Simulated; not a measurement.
# Heat capacity of LiBr from its phonons

LiBr, cubic, space group Fm3̄m (No. 225), a = 5.310 Å. The phonons behind the curve were computed with LDA from force constants that density-functional perturbation theory gave on 4 × 4 × 4 wavevectors (a plane-wave cutoff of 420 eV and 8 × 8 × 8 k-points), at the computed lattice constants.

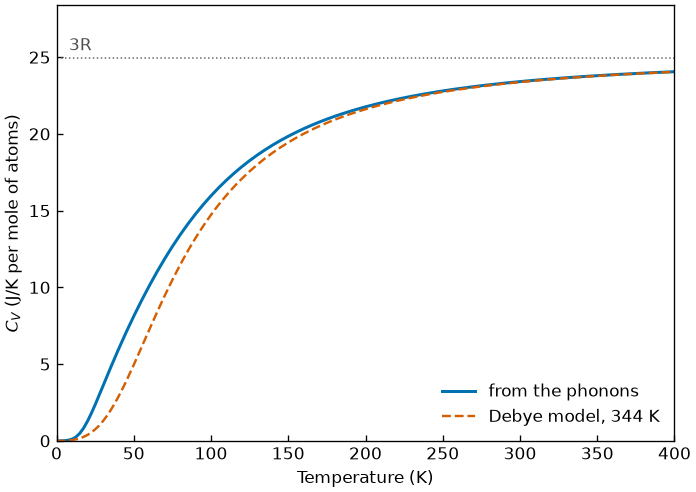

At 300 K the heat capacity is 23.4 J/K per mole of atoms, 94 % of the classical 3R = 24.9. Half of 3R is reached at 74 K and 90 % at 230 K. The highest phonon frequency is 374 cm⁻¹, which corresponds to 538 K: far below that temperature the stiffest modes are hardly excited. The dashed line is a Debye model with 344 K, taken from the second moment of the spectrum. It departs most near 48 K, where it is 3.2 J/K lower than the sum over the computed modes. All of this is harmonic, at constant volume.

The run (DFPT phonons, LDA, LiBr, 2 atoms, k-mesh 8×8×8, cutoff 420 eV, q-mesh 4×4×4) took 67 s on 4 threads of Arm Neoverse N1, shared host.
